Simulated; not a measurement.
# SiC: a jump into a vacancy on the Si sites

The task, for SiC: find the energy that an atom of Si needs to jump into a neighbouring vacancy.

Computed with an electronic-structure code (DFT PBE, scalar-relativistic, plane waves, PAW, unless a step's input says otherwise).

4 further runs of the same task are left out: 1 that didn't finish, 3 set aside as unsound or not needed.

## (1) The starting structure

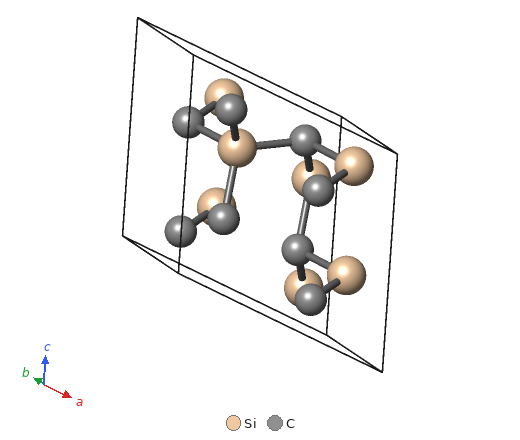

Start, viewed slightly off an axis; silicon light orange, carbon grey.

The input asks for a charge of -4 e on the cell.

Coordinates:

```cif
data_structure
_symmetry_space_group_name_H-M 'P 1'
_symmetry_Int_Tables_number 1
_cell_length_a 5.9418
_cell_length_b 5.9418
_cell_length_c 6.1835
_cell_angle_alpha 105.080
_cell_angle_beta 105.080
_cell_angle_gamma 117.289
_cell_volume 168.02
loop_
_atom_site_label
_atom_site_type_symbol
_atom_site_fract_x
_atom_site_fract_y
_atom_site_fract_z
_atom_site_occupancy
Si1 Si 0.83105 0.83562 0.16667 1
Si2 Si 0.33105 0.33562 0.66667 1
Si3 Si 0.83105 0.83562 0.66667 1
Si4 Si 0.91438 0.41895 0.33333 1
Si5 Si 0.41438 0.91895 0.33333 1
Si6 Si 0.91438 0.41895 0.83333 1
Si7 Si 0.41438 0.91895 0.83333 1
C1 C 0.14312 0.52355 0.16667 1
C2 C 0.64312 0.02355 0.16667 1
C3 C 0.14312 0.52355 0.66667 1
C4 C 0.64312 0.02355 0.66667 1
C5 C 0.72645 0.60688 0.33333 1
C6 C 0.22645 0.10688 0.33333 1
C7 C 0.72645 0.60688 0.83333 1
C8 C 0.22645 0.10688 0.83333 1
```

It is built from the cell relaxed beforehand with the same method (10.50 Å³/atom).

## (2) Setting up the jump

The supercell lacks one Si atom, at fractional position (0.331, 0.336, 0.167), and holds 15 atoms and a charge of -4 e on a uniform background. Atom 1 (Si), 3.09 Å away, is to jump into the empty site. The cell is fixed.

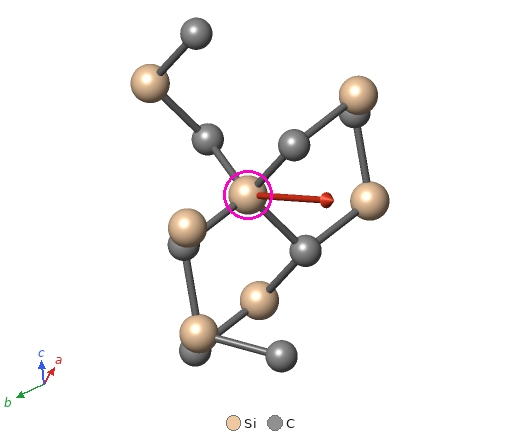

The start: atom 1 is ringed, and the arrow points to the vacancy. Each atom of the cell is drawn once, at one copy chosen for all pictures, so bonds across the cell's faces may be missing.

## (3) Relaxing around the vacancy

input.yaml reads:

```yaml
crystal:
  lattice:
    - [-1.5458832052, 2.6775482539, -5.0740211779]
    - [-1.5458832052, 2.6775482539, 5.0740211779]
    - [6.1835328207, 0.0, 0.0]
  atoms:
    - { symbol: Si, position: [0.8310515675, 0.8356150991, 0.1666666667] }
    - { symbol: Si, position: [0.3310515675, 0.3356150991, 0.6666666667] }
    - { symbol: Si, position: [0.8310515675, 0.8356150991, 0.6666666667] }
    - { symbol: Si, position: [0.9143849009, 0.4189484325, 0.3333333333] }
    - { symbol: Si, position: [0.4143849009, 0.9189484325, 0.3333333333] }
    - { symbol: Si, position: [0.9143849009, 0.4189484325, 0.8333333333] }
    - { symbol: Si, position: [0.4143849009, 0.9189484325, 0.8333333333] }
    - { symbol: C, position: [0.1431150991, 0.5235515675, 0.1666666667] }
    - { symbol: C, position: [0.6431150991, 0.0235515675, 0.1666666667] }
    - { symbol: C, position: [0.1431150991, 0.5235515675, 0.6666666667] }
    - { symbol: C, position: [0.6431150991, 0.0235515675, 0.6666666667] }
    - { symbol: C, position: [0.7264484325, 0.6068849009, 0.3333333333] }
    - { symbol: C, position: [0.2264484325, 0.1068849009, 0.3333333333] }
    - { symbol: C, position: [0.7264484325, 0.6068849009, 0.8333333333] }
    - { symbol: C, position: [0.2264484325, 0.1068849009, 0.8333333333] }
total_charge: -4
basis:
  ecutwfc: 420
kpoints:
  mp_grid: { grid: [6, 6, 6] }
hamiltonian:
  xc: pbe
scf:
  occupations: { method: gaussian, width: 0.05 }
output:
  forces: true
  stress: true
  eigenvalues: true
  write_density: true
  write_potential: true
  elf: true
  volumetric_format: npy
relax:
  adjacent_minimum: "off"
  f_tol: 0.02
  max_steps: 50
```

Run with:

```bash
dft run input.yaml --threads 4 --pin off --max-ram 9216MiB --backend cpu --events-out ev --progress --plain --runs-dir out
```

Output (excerpt; [...] marks lines left out):

```text
Warning: output.stress: scf.convergence.dr2_threshold = 1e-7 eV (the SCF's general default) is looser than the 1.5e-9 eV advised for a printed stress (1e-10 eV for each atom of the cell: 15). What an SCF threshold leaves in a stress goes as its square root, and in the free energy as the [...]
Warning: RAYON_NUM_THREADS=4 ignored (pool sized by the plan → 4); use --threads N
[...]
Pseudopotentials: kind: paw
Pseudopotential: Si, paw, valence charge 4, recommended cutoff 420 eV (normal), Si.paw
Pseudopotential: C, paw, valence charge 4, recommended cutoff 420 eV (normal), C.paw
Functional definition: PBE
[...]
Crystal: 15 atoms, lattice volume = 168.018 Å³
Basis set: ecut = 420 eV, 3279 PW (Γ), exchange–correlation on 80×80×90 points (8 copies of the dense FFT grid, shifted against one another)
[...]
    - { symbol: Si, position: [0.3997033558474645, 0.9194425719818753, 0.32848622453343024] }
    - { symbol: Si, position: [0.9199178614299687, 0.4216917564884094, 0.8416096179183781] }
    - { symbol: Si, position: [0.4106163978469359, 0.9246095637141443, 0.8352259615610802] }
    - { symbol: C, position: [0.12477605585049373, 0.5398829157397269, 0.16465897159022058] }
    - { symbol: C, position: [0.6475357229036036, 0.02088446739475841, 0.16842019029836203] }
    - { symbol: C, position: [0.1435328814866946, 0.519810724734752, 0.6677853444825322] }
    - { symbol: C, position: [0.6479746197477801, 0.02425246299583783, 0.6677853444825322] }
    - { symbol: C, position: [0.7401202998703342, 0.6169400487672476, 0.3430427459083812] }
    - { symbol: C, position: [0.22610269714113354, 0.10292244603804698, 0.34304274590838113] }
    - { symbol: C, position: [0.7233264354328641, 0.6060766338355517, 0.8294030692684156] }
    - { symbol: C, position: [0.22378835166984284, 0.09090791745331828, 0.814696269123161] }
```

Run time: 2.1 min. Hardware: 4 threads of Arm Neoverse N1, shared host; peak memory 0.78 GiB.

Relaxation path:

```csv
step,energy from step 1 (eV/cell),largest force component (eV/Å)
1,0.0000,3.0093
2,-0.9715,1.3060
3,-1.1823,0.1277
4,-1.1865,0.0440
5,-1.1868,0.0089
```

Step 1 is the start.

The maps below are laid out on this run's own conventional cell (a, b, c = 10.148, 6.184, 7.377 Å).

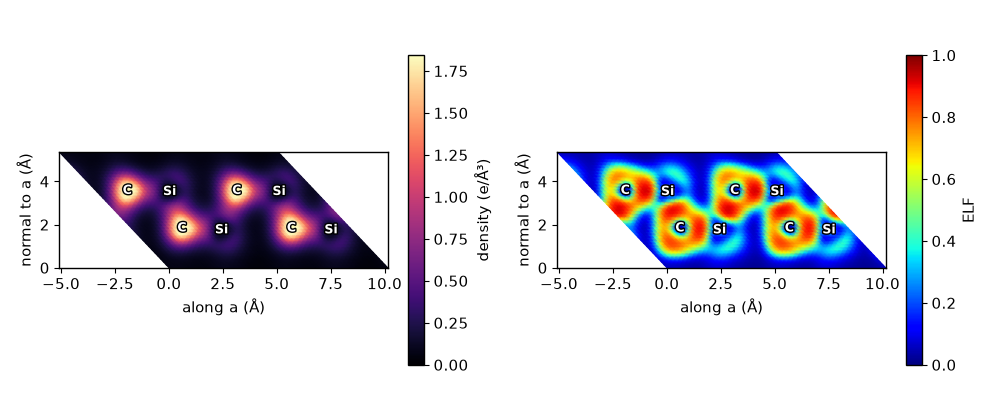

Density (left) and ELF (right) in a lattice plane of the grid's cell (edges 10.15 and 7.38 Å, at 0.002 of the third edge), which holds Si and C. Only atoms in the plane are labelled. Both are smooth fields of the valence electrons: close to the nuclei they are not physical.

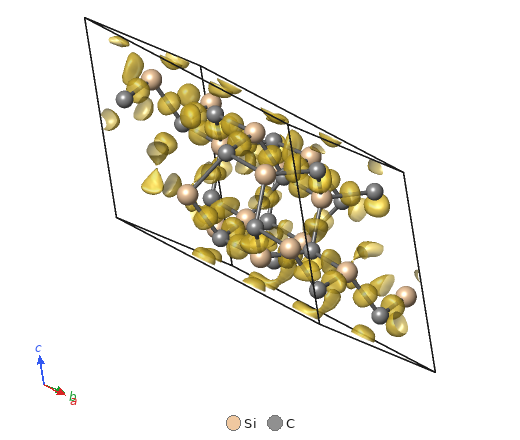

Surface of ELF = 0.85, drawn in one cell.

Outside the cores ELF peaks at 0.93 on the C–Si line, 0.9 Å from C; 0.91 on the Si–C line, 0.9 Å from Si; 0.87 beside C, off the lines to its neighbours, 0.8 Å from C.

[end of part 1 of 3]
